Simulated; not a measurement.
# Optical absorption of TiO₂ by PBE, LDA and r²SCAN

Rutile (TiO₂), tetragonal, space group P4₂/mnm (No. 136), with a = 4.592 Å and c = 2.957 Å. The same cell was run with PBE, LDA and r²SCAN on 6 × 6 × 8 k-points, from independent transitions between the bands. The plot shows ε₂ for a field along the optic axis.

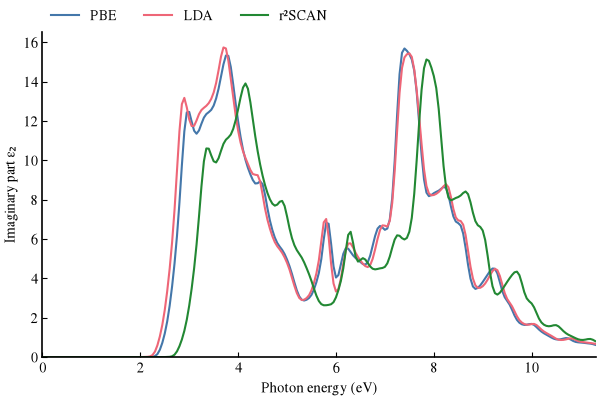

| functional | smallest vertical gap (eV) | ε∞, field along the optic axis |
| --- | --- | --- |
| PBE | 1.90 | 8.90 |
| LDA | 1.81 | 9.24 |
| r²SCAN | 2.23 | 7.77 |

r²SCAN opens the widest vertical gap, 2.23 eV, 0.42 eV more than LDA, and has the lowest ε∞. Small bumps can be left over from the k-mesh. The attraction between electron and hole is left out; it would move strength to lower energies. Local fields are left out. All of these functionals as a rule give too small a gap.

Unless a measurement is named, the values are calculated.

What the underlying runs cost (SCF and optical response, TiO2, 6 atoms, k-mesh 5×5×8, dense mesh 6×6×8), all on 4 threads of Arm Neoverse V1, shared host:

| level | cutoff | wall time |
| --- | --- | --- |
| PBE | 420 eV | 33 s |
| LDA | 420 eV | 20 s |
| r2SCAN | 500 eV | 48 s |
